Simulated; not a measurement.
## Sharvin conductance of Ba (Im-3m)

Aim: how many channels does Ba (Im-3m) offer at the Fermi level, and how does that depend on direction?

Main program and level: unnamed code; plane-wave DFT, PBE, PAW files; ballistic transport by layer matching (Landauer), zero bias.

## (1) Set-up

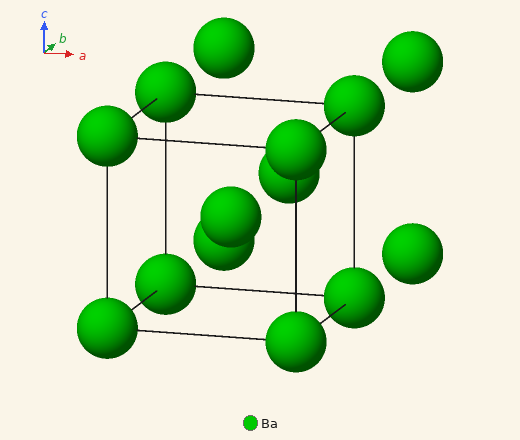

The starting structure, seen slightly off an axis (barium green). 1×2×1 cells are drawn. This picture shows the conventional cell, with its axes. Some periodic images of atoms are drawn too.

## (2) The bulk crystal

A single point of the primitive cell comes first: the pressure and the density of states show where the cell and the Fermi level stand, and the states by energy give velocity sums over the whole Fermi surface.

Contents of input.yaml:

```yaml
crystal:
  lattice:
    - [-2.5065, 2.5065, 2.5065]
    - [2.5065, -2.5065, 2.5065]
    - [2.5065, 2.5065, -2.5065]
  atoms:
    - { symbol: Ba, position: [0.0, 0.0, 0.0] }
hamiltonian:
  xc: pbe
scf:
  occupations: { method: fermi_dirac, width: 0.05 }
kpoints:
  mp_grid: { grid: [12, 12, 12] }
output:
  states_by_energy: { minimum_broadening: 0.025 }
  dos: { projected: false, e_range: [-8, 6], de: 0.05 }
  forces: true
  stress: true
```

On the command line:

```
$ dft run input.yaml --threads 4 --pin off --max-ram 14336MiB --backend cpu --events-out ev --progress --plain --runs-dir out
```

Numbers of over 12 decimals in the logs are rounded to 6 here.

What it wrote:

```text
Engine: dft, aarch64-unknown-linux-gnu
Pseudopotentials: kind: paw
Pseudopotential: Ba, paw, valence charge 10, recommended cutoff 420 eV (normal), Ba.paw
Functional definition: PBE
  parameter kappa = 0.804
  parameter beta = 0.066725
  exchange = pbe_x(kappa = kappa, mu = beta*pi^2/3)
  correlation = pbe_c(beta = beta)
Crystal: 1 atoms, lattice volume = 62.989 Å³
Basis set: ecut = 420 eV, 1253 PW (Γ), exchange–correlation on 60×60×60 points (8 copies of the dense FFT grid, shifted against one another)
Bands: 9, of which v1, the nominal top of the filled ones, is band 5 counted from 1 (4 counted from 0)
Symmetry: 48 space group operations
Space group: Im-3m (ITA 229), of the structure as read, at distance tolerance 4.0e-5 Å
k-points: 72 of 1728
Non-local potential: Ba, projectors of the file, l = 0: 3, l = 1: 2, l = 2: 2, l = 3: 2
PAW form: soft (Blöchl's): semilocal exchange-correlation on the pseudo side does not see the compensation charge
PAW one-centre angular grid: Ba, 194 points (default); XC on 64 Gauss nodes
Initial density: superposition of atomic densities (neutral atoms: chi_scale 0, normalization atom), corrected by the library's trained network
Initial wavefunctions: pseudopotential atomic-orbital guess
Functional: x = pbe(κ = 0.804, μ = 0.219515), c = pbe(β = 0.066725)
SCF iter   1: F=—  HF=-5949.544983 eV  |F-HF|=—  |Δ(HF+E_count)|=         —  Δρ=1.01e-3  dr2=9.87e-4  ethr=1.77e-3  ⟨swp⟩=8.0  Hψ=6526  notcnv=0
preconditioner: auto → Kerker (q_TF=auto, 2.008 Å⁻¹)  [metal: Δε(μ)=0.033 eV  Ē_g=2.780 eV  σ=0.050 eV  W_gap=0.16  n_scr=12 (ndim 8)  ℏωp=6.6 eV  f_vac=0.000  D(μ)=1.29/eV (n_scr^D=12)]
SCF iter   2: F=—  HF=-5949.545133 eV  |F-HF|=—  |Δ(HF+E_count)|=   1.50e-4  Δρ=6.96e-4  dr2=4.84e-4  ethr=9.87e-6  ⟨swp⟩=2.3  Hψ=1490  notcnv=0
SCF iter   3: F=—  HF=-5949.545138 eV  |F-HF|=—  |Δ(HF+E_count)|=   5.16e-6  Δρ=1.13e-4  dr2=9.56e-6  ethr=4.84e-6  ⟨swp⟩=2.9  Hψ=1008  notcnv=0
SCF iter   4: F=—  HF=-5949.545140 eV  |F-HF|=—  |Δ(HF+E_count)|=   1.94e-6  Δρ=5.53e-5  dr2=1.19e-6  ethr=9.56e-8  ⟨swp⟩=2.0  Hψ=996  notcnv=0
iter 5 did not close the SCF: its close was put off for the readings that it lacked (scf_convergence_deferred on its scf_iter line)
SCF iter   5: F=-5949.545141 eV  HF=-5949.545141 eV  |F-HF|=3.29e-8  |Δ(HF+E_count)|=   1.18e-6  Δρ=7.41e-6  dr2=3.77e-8  ethr=1.19e-8  ⟨swp⟩=2.9  Hψ=1038  notcnv=0
SCF iter   6: F=-5949.545141 eV  HF=-5949.545141 eV  |F-HF|=1.80e-9  |Δ(HF+E_count)|=   3.55e-8  Δρ=1.46e-6  dr2=1.73e-9  ethr=3.77e-10  ⟨swp⟩=3.1  Hψ=2510  notcnv=0
SCF 1 converged in 6 iterations: F = -5949.545141 eV  dr2 = 1.73e-9
  greatest PAW one-centre occupation: 0.959 electrons in one spin orbital (limit 2), on the Ba atom at site 0 (counted from 0), in its partial waves of l = 0
NSCF: frozen V_eff on 8 k-points
SCF converged after 6 iterations
Free energy (F): -5949.545141 eV
Harris-Foulkes:  -5949.545141 eV  (|F-HF|=1.80e-9)
Internal energy: -5949.534548 eV  (E = F + TS)
E sigma→0 (E₀):  -5949.539845 eV
Entropy (-TS):   -0.010593 eV (-10.593 meV/atom)
Fermi energy:    5.832745 eV
--- Per-component energies (eV) ---
  E_band       = -84.883892
  E_kinetic    = 166.388476
  E_local      = -376.990743  (includes V_loc(G=0)·N_el)
  E_nonlocal   = 57.096341
  E_hartree    = 118.978103
  E_xc         = -166.502503
  E_vxc        = -133.566705  (∫ρ·V_xc dr)
  E_paw        = -5225.826468  (= ΣΔE_a)
  E_vpaw       = -35.767506  (= ΣTr[D̂ρ^β])
  E_aug_tail   = -0.000002  (compensation charges beyond the density's cutoff)
  E_ewald      = -522.677753
  E_smearing   = -0.010593  (= −TS)
  E_closure    = 0.000000  (closes the sum)
  Σ components = -5949.545141   (vs F -5949.545141, Δ=0.00e0)
--- Forces (eV/Å), atoms counted from 1 ---
  atom   1  Ba     0.00000000    -0.00000000    -0.00000000
  max |Σ_I F_I| component: 2.05e-32 eV/Å
--- Stress (GPa, compression-positive) ---
        0.038891      -0.000000       0.000000
       -0.000000       0.038891       0.000000
        0.000000       0.000000       0.038891
  P = ⅓ Tr σ = 0.0389 GPa (0.389 kbar)
--- Band table (eV; the first three rows and the last of 72) ---
  k-point 0: bands = ["-23.0314", "-7.9828", "-7.9828", "-7.9828", "3.0947", "7.6737", "7.6737", "7.6737", "9.0741"]
  k-point 1: bands = ["-23.0286", "-8.0160", "-7.9930", "-7.9830", "3.2246", "7.5603", "7.6064", "7.7987", "8.8673"]
  k-point 2: bands = ["-23.0207", "-8.1046", "-8.0206", "-7.9836", "3.5888", "7.2944", "7.3352", "8.1668", "8.7022"]
  k-point 71: bands = ["-22.9559", "-8.3023", "-8.3023", "-8.3023", "5.2970", "5.2970", "9.8619", "9.8619", "9.8619"]
```

Run time: 18 s. Hardware: 4 threads of Arm Neoverse V1, shared host; peak memory 0.7 GiB.

This step gave:

```yaml
free_energy: -5949.5451 eV
energy_at_zero_smearing: -5949.5398 eV
fermi_energy: 5.833 eV
pressure: 0.03889 GPa
```

The density of states has structure finer than the step of the table below, so its rows give means over 0.5 eV, whole bins alone (the curve runs from -8 to 1.25 eV). Peaks (eV: height): -0.25: 2.73, 0.50: 4.35, 0.70: 4.46, 0.95: 4.10.

Cut short of the highest computed levels, where the bands run out. The density of states by energy, zero at the Fermi level; means over each step:

```
energy (eV)  density of states (states/eV a cell)
       -3.0                                     0
       -2.5                                0.0949
       -2.0                                 0.233
       -1.5                                 0.398
       -1.0                                 0.876
       -0.5                                  1.61
        0.0                                  1.30
        0.5                                  2.67
        1.0                                  3.25
```

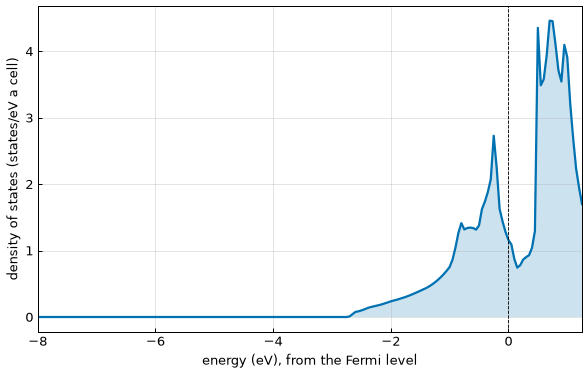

Density of states, plotted against energy.

The pressure of 0.039 GPa shows that this functional would expand the cell, by an amount that the stiffness sets; the lattice is kept as given.

## (3) Current along the normal of (100)

System of this step: Ba. The structure is cubic, space group Im-3m (No. 229). Conventional cell: a = 5.013 Å, b = 5.013 Å, c = 5.013 Å, α = 90.00°, β = 90.00°, γ = 90.00°. Ba has 8 Ba at 4.34 Å nearest. built on the (1 0 0) plane.

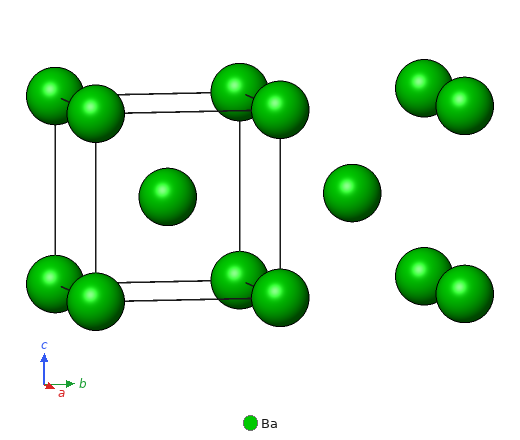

The cell of this step (barium green). 1×2×1 cells are drawn. Some periodic images of atoms are drawn too.

Contents of input.yaml:

```yaml
crystal:
  lattice:
    - [5.013, 0.0, 0.0]
    - [0.0, 5.013, 0.0]
    - [0.0, 0.0, 5.013]
  atoms:
    - { symbol: Ba, position: [0.0, 0.0, 0.0] }
    - { symbol: Ba, position: [0.5, 0.5, 0.5] }
hamiltonian:
  xc: pbe
scf:
  occupations: { method: fermi_dirac, width: 0.05 }
kpoints:
  mp_grid: { grid: [8, 8, 8] }
output:
  transmission:
    leads: [[0, 0]]
    kmesh: [14, 14]
    e_range: [-0.27, 0.27]
    de: 0.036
```

What it wrote:

```text
[...]
Crystal: 2 atoms, lattice volume = 125.978 Å³
Basis set: ecut = 420 eV, 2517 PW (Γ)
Bands: 14, of which v1, the nominal top of the filled ones, is band 10 counted from 1 (9 counted from 0)
Symmetry: 96 space group operations
[...]
k-points: 35 of 512
[...]
SCF iter   1: F=—  HF=-11899.093909 eV  |F-HF|=—  |Δ(HF+E_count)|=         —  Δρ=9.74e-4  dr2=1.89e-3  ethr=1.77e-3  ⟨swp⟩=6.4  Hψ=3245  notcnv=0
[...]
SCF iter   6: F=-11899.093992 eV  HF=-11899.093992 eV  |F-HF|=1.78e-9  |Δ(HF+E_count)|=   4.43e-8  Δρ=2.06e-6  dr2=2.50e-9  ethr=3.03e-10  ⟨swp⟩=1.6  Hψ=1643  notcnv=0
SCF 1 converged in 6 iterations: F = -11899.093992 eV  dr2 = 2.50e-9
[...]
transmission: 28 of 252 steps passed
transmission: 56 of 252 steps passed
[...]
transmission: 252 of 252 steps passed
SCF converged after 6 iterations
Free energy (F): -11899.093992 eV
[...]
Internal energy: -11899.076031 eV  (E = F + TS)
E sigma→0 (E₀):  -11899.085012 eV
Entropy (-TS):   -0.017960 eV (-8.980 meV/atom)
Fermi energy:    5.821358 eV
[...]
--- Band table (eV; the first three rows and the last of 35) ---
  k-point 0: bands = [... 6 lower, -7.9832, -7.9832, 3.0949, 5.2968, 5.2968, 7.6740, 7.6740, 7.6740]
  k-point 1: bands = [... 6 lower, -7.9948, -7.9948, 3.2413, 5.3769, 5.3901, 7.6193, 7.6193, 7.7409]
  k-point 2: bands = [... 6 lower, -8.0281, -8.0281, 3.6556, 5.5553, 5.6158, 7.5271, 7.5271, 7.9394]
  k-point 34: bands = [... 6 lower, -8.2145, -8.2145, 6.3617, 6.3617, 6.3617, 6.3617, 6.3617, 6.3617]
--- Transmission ---
  basis      : 221 plane waves across, 7 finite elements along
  points     : 36, standing for a mesh of 14 x 14
  filling    : by the input's occupations and mesh, since the crystals that have channels conduct as metals do. If one of these is a semiconductor, that mesh has misplaced its level
  energies   : 16 from -0.270000 to 0.270000 eV about the Fermi level, 0.036000 eV apart; the leads are filled to 0.000000 eV, and channels, transmission and decay are at 0.018000 eV
  crystal 0  : Ba2, at the sites [0, 0], period 5.0130 Å: whole cells are its period
    offset         : up to 0.0000 Å between an atom of the period and one for which it stands
    filled         : 1.5 meV over the level at which it is neutral
    channels       : 8.520408e-1 a spin
    conductance    : 2.7877e14 S/m² at 300 K; may be off by some 0.0 % by where its bands' edges are placed, 16.5 % from the k-mesh, 0.3 % from the distance to neutral
    slowest decay  : 0.0484 /Å at (0.3571, 0.2143)
```

Run time: 2.6 min. Hardware: 4 threads; peak memory 0.75 GiB.

This step gave:

```
free energy                                : -11899.0940 eV
energy at zero smearing                    : -11899.0850 eV
Fermi energy                               : 5.821 eV
cell area                                  : 25.13 Å²
ballistic conductance of the lead          : 2.79e14 S/m²
estimated errors of the lead's conductance : 0, 16.5, 0.3 % (band edges, k-mesh, distance from neutral)
lead conductance per cell                  : 0.9042 G₀
```

Per spin. Open channels, zone mean, lead against energy, zero at the Fermi level:

```
energy (eV)  open channels, zone mean, lead
     -0.270                            1.56
     -0.234                            1.48
     -0.198                            1.46
     -0.162                            1.42
     -0.126                            1.10
     -0.090                            1.12
     -0.054                            1.08
     -0.018                           0.872
      0.018                           0.852
      0.054                           0.852
      0.090                           0.770
      0.126                            0.75
      0.162                           0.709
      0.198                           0.628
      0.234                           0.628
      0.270                           0.628
```

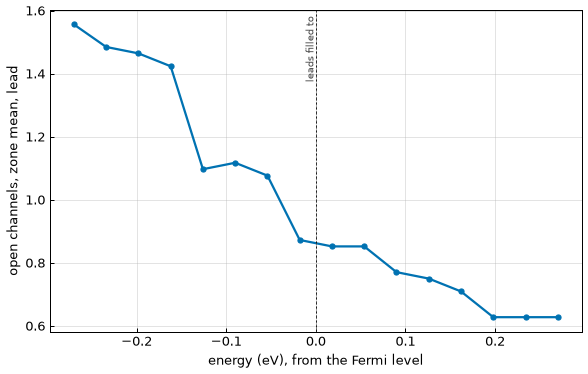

Open channels, zone mean, lead, plotted against energy.

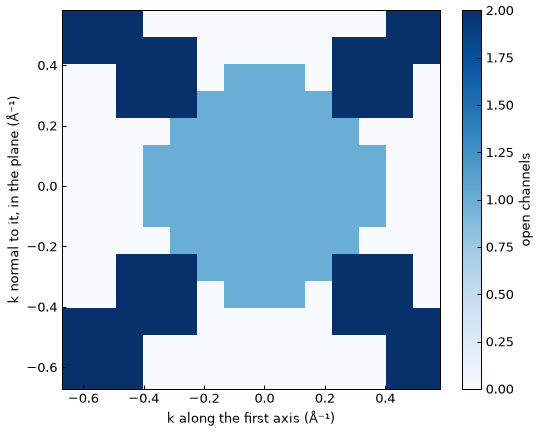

Open channels over k1 and k2. At -0.0180 eV from the Fermi level (the log's summary may quote the solved energy on the other side of it).

K parallel (0, 0); listed up to 1.5 Å⁻¹. Table of Im kz of the slowest decaying states by energy, zero at the Fermi level:

```csv
energy (eV),decay 1 (Å⁻¹),decay 2 (Å⁻¹),decay 3 (Å⁻¹),decay 4 (Å⁻¹)
-0.270,0.668,0.852,0.857,-
-0.234,0.0451,0.663,0.846,0.853
-0.198,0.0784,0.658,0.839,0.848
-0.162,0.0999,0.652,0.832,0.844
-0.126,0.116,0.647,0.824,0.839
-0.090,0.130,0.641,0.817,0.835
-0.054,0.142,0.636,0.810,0.830
-0.018,0.152,0.630,0.803,0.826
0.018,0.161,0.625,0.795,0.821
0.054,0.169,0.619,0.788,0.816
0.090,0.176,0.613,0.780,0.812
0.126,0.182,0.607,0.773,0.807
0.162,0.188,0.601,0.765,0.802
0.198,0.194,0.595,0.757,0.798
0.234,0.199,0.589,0.749,0.793
0.270,0.203,0.583,0.741,0.788
```

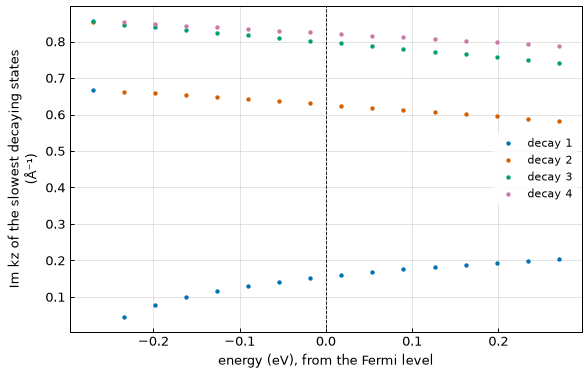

Im kz of the slowest decaying states against energy.

The program's largest error estimate for it is 16 %, from the k-mesh.

By hand: G/A = G0 N/A = 7.748×10⁻⁵ S × 0.9042 / 25.13×10⁻²⁰ m² = 0.279×10¹⁵ S/m², with N the thermal mean of the channels per spin.

## (4) Current along the normal of (110)

The cell is set up so that its first two vectors span the (110) plane. A perfect crystal passes every channel, so the count of right-moving states at the Fermi level is the result.

This run holds the same structure in another cell (a 5.013 → 4.341 Å, b 5.013 → 4.341 Å, c 5.013 → 7.089 Å, γ 90.0 → 109.5°).

Contents of input.yaml:

```yaml
crystal:
  lattice:
    - [4.3413853492, 0.0, 0.0]
    - [-1.4471284497, 4.0930973602, 0.0]
    - [0.0, 0.0, 7.0894525882]
  atoms:
    - { symbol: Ba, position: [0.0, 0.0, 0.0] }
    - { symbol: Ba, position: [0.5, 0.5, 0.5] }
hamiltonian:
  xc: pbe
scf:
  occupations: { method: fermi_dirac, width: 0.05 }
kpoints:
  mp_grid: { grid: [10, 10, 6] }
output:
  transmission:
    leads: [[0, 0]]
    kmesh: [18, 18]
    e_range: [-0.27, 0.27]
    de: 0.036
```

What it wrote:

```text
[...]
Crystal: 2 atoms, lattice volume = 125.978 Å³
Basis set: ecut = 420 eV, 2485 PW (Γ)
Bands: 14, of which v1, the nominal top of the filled ones, is band 10 counted from 1 (9 counted from 0)
Symmetry: 16 space group operations
[...]
k-points: 124 of 600
[...]
SCF iter   1: F=—  HF=-11899.090450 eV  |F-HF|=—  |Δ(HF+E_count)|=         —  Δρ=9.99e-4  dr2=1.91e-3  ethr=1.77e-3  ⟨swp⟩=6.6  Hψ=11690  notcnv=0
[...]
SCF iter   6: F=-11899.090444 eV  HF=-11899.090444 eV  |F-HF|=2.73e-9  |Δ(HF+E_count)|=   3.45e-8  Δρ=2.40e-6  dr2=3.63e-9  ethr=3.16e-10  ⟨swp⟩=1.8  Hψ=6146  notcnv=0
SCF 1 converged in 6 iterations: F = -11899.090444 eV  dr2 = 3.63e-9
[...]
transmission: 90 of 819 steps passed
transmission: 171 of 819 steps passed
[...]
transmission: 819 of 819 steps passed
SCF converged after 6 iterations
Free energy (F): -11899.090444 eV
[...]
Internal energy: -11899.069557 eV  (E = F + TS)
E sigma→0 (E₀):  -11899.080001 eV
Entropy (-TS):   -0.020887 eV (-10.443 meV/atom)
Fermi energy:    5.823492 eV
[...]
--- Band table (eV; the first three rows and the last of 124) ---
  k-point 0: bands = [... 6 lower, -7.9823, -7.9823, 3.0946, 4.9515, 6.5342, 7.0694, 7.6734, 7.6735]
  k-point 1: bands = [... 6 lower, -7.9853, -7.9825, 3.2245, 4.8854, 6.5894, 6.9139, 7.5602, 7.6063]
  k-point 2: bands = [... 6 lower, -7.9847, -7.9831, 3.5887, 4.6036, 6.7499, 6.7825, 7.2943, 7.3352]
  k-point 123: bands = [... 6 lower, -8.1481, -8.1481, 5.6063, 5.6063, 6.0062, 6.0062, 7.6107, 7.6107]
--- Transmission ---
  basis      : 159 plane waves across, 9 finite elements along
  points     : 91, standing for a mesh of 18 x 18
[...]
crystal 0  : Ba2, at the sites [0, 0], period 7.0895 Å: whole cells are its period
[...]
filled         : 0.1 meV over the level at which it is neutral
    channels       : 6.635802e-1 a spin
[...]
slowest decay  : 0.0328 /Å at (0.3889, 0.0556)
```

It took 3.2 min on 4 threads; peak memory 0.57 GiB.

Numbers from this step:

```
free energy                                : -11899.0904 eV
energy at zero smearing                    : -11899.0800 eV
Fermi energy                               : 5.823 eV
cell area                                  : 17.77 Å²
ballistic conductance of the lead          : 2.90e14 S/m²
estimated errors of the lead's conductance : 0, 10.6, 0 % (band edges, k-mesh, distance from neutral)
lead conductance per cell                  : 0.6657 G₀
```

Per spin. Table of open channels, zone mean, lead by energy, zero at the Fermi level:

| energy (eV) | open channels, zone mean, lead |
| --- | --- |
| -0.270 | 1.02 |
| -0.234 | 1.03 |
| -0.198 | 1.05 |
| -0.162 | 0.873 |
| -0.126 | 0.849 |
| -0.090 | 0.762 |
| -0.054 | 0.701 |
| -0.018 | 0.651 |
| 0.018 | 0.664 |
| 0.054 | 0.639 |
| 0.090 | 0.565 |
| 0.126 | 0.540 |
| 0.162 | 0.515 |
| 0.198 | 0.491 |
| 0.234 | 0.454 |
| 0.270 | 0.478 |

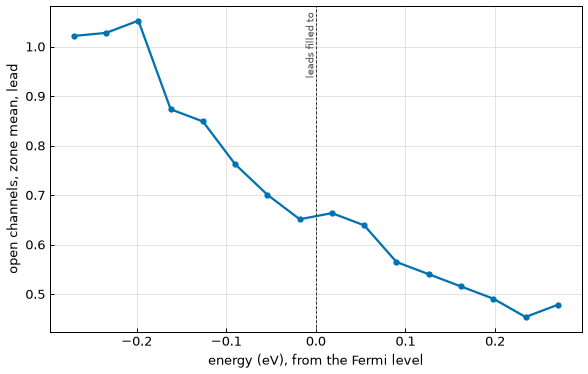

Open channels, zone mean, lead, plotted against energy.

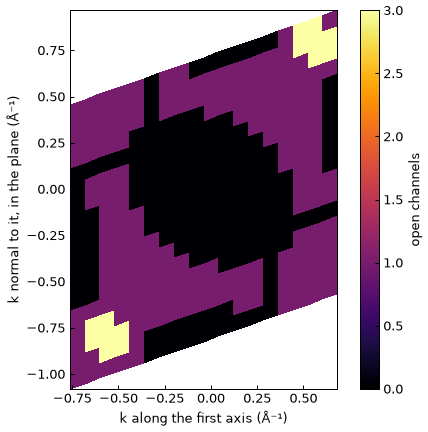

Open channels over k1 and k2. At -0.0180 eV from the Fermi level (the log's summary may quote the solved energy on the other side of it).

K parallel (0, 0); listed up to 1.5 Å⁻¹. The Im kz of the slowest decaying states by energy, zero at the Fermi level:

```
energy (eV)  decay 1 (Å⁻¹)  decay 2 (Å⁻¹)  decay 3 (Å⁻¹)  decay 4 (Å⁻¹)
     -0.270          0.272          0.585          0.594          0.892
     -0.234          0.271          0.580          0.584          0.886
     -0.198          0.270          0.573          0.576          0.880
     -0.162          0.269          0.562          0.571          0.874
     -0.126          0.268          0.551          0.566          0.868
     -0.090          0.266          0.540          0.561          0.862
     -0.054          0.264          0.528          0.556          0.856
     -0.018          0.262          0.516          0.551          0.850
      0.018          0.260          0.504          0.546          0.844
      0.054          0.258          0.492          0.541          0.837
      0.090          0.255          0.479          0.536          0.831
      0.126          0.252          0.465          0.531          0.825
      0.162          0.249          0.451          0.526          0.818
      0.198          0.245          0.437          0.520          0.812
      0.234          0.242          0.422          0.515          0.805
      0.270          0.238          0.406          0.510          0.799
```

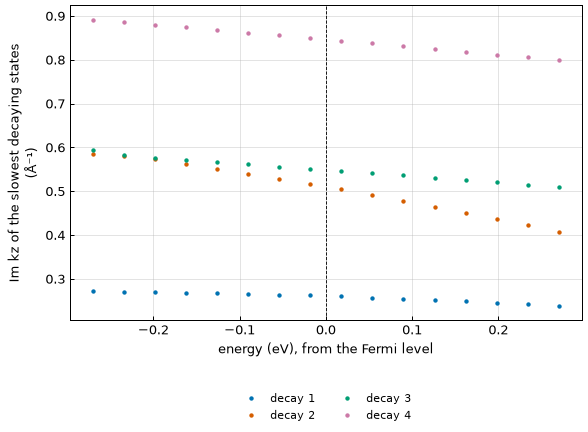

Im kz of the slowest decaying states, plotted against energy.

The ballistic conductance of the lead is 2.9e14 S/m², 4.1 % over the 2.8e14 S/m² of the last finished run, within the error estimates, leads' steps apart, of 16 and 11 %.

(Part 1 of 2 ends here.)

[Logs are printed without paths, hosts, clocks, repeated set-up lines and the standing remarks that a program may print on its own settings, such as how far it seeks lower states.]

[Hosts, paths, dates, database ids (printed as entryN), source tags and the programs' standing remarks are cut or masked in the printed files.]
